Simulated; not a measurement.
# Monte Carlo for the magnet CoO

CoO in the tetragonal space group I4/mmm; a = 3.016 Å and c = 4.214 Å. Exchange couplings were computed with PBEsol+U (a plane-wave cutoff of 420 eV and 12 × 6 × 12 k-points for the magnetic cell of 4 atoms), with U = 3.5 eV on Co d, in the antiferromagnetic state. A classical Heisenberg model with these couplings (pairs out to 8.5 Å, 640 spins in a periodic cell) was then sampled by Monte Carlo. The order parameter is 1 when all spins follow the pattern of the state that the couplings come from.

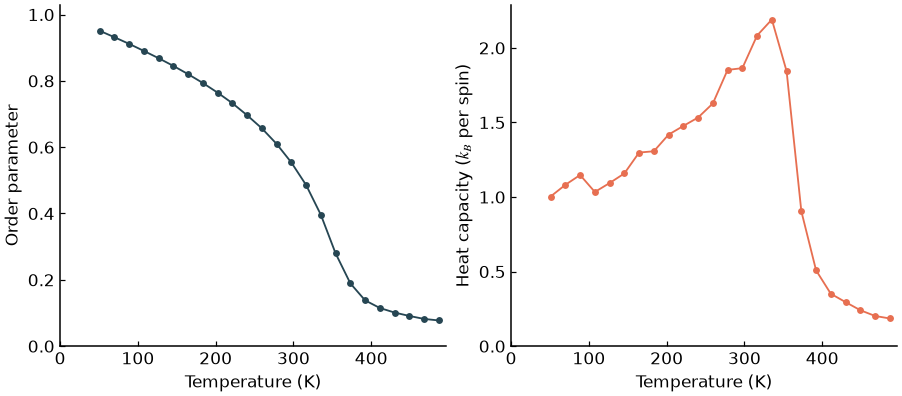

## Read from the plot

1. At what temperature does the order melt in this model?
2. Mean-field theory with the same couplings gives 423 K. How far is that from the simulation, and why?

## Answers

1. The heat capacity is highest at 335 K, and the order parameter falls through one half at 312 K.
2. It lies 26 % above the peak. Mean-field theory leaves out fluctuations; the small cell also moves the peak down by a few per cent.

The heat capacity tends to about 1 k_B per spin at low temperature, as it must for classical spins; real, quantum spins freeze out and it goes to zero. This is the order of the calculation; it isn't set against experiment here.

Run time: 15 min on 4 threads of Arm Neoverse V2, shared host (SCF, exchange couplings and bands, from a saved state, PBEsol+U, spin-polarised, CoO, 4 atoms, k-mesh 12×6×12, cutoff 420 eV). The earlier runs whose files it reads are not counted.
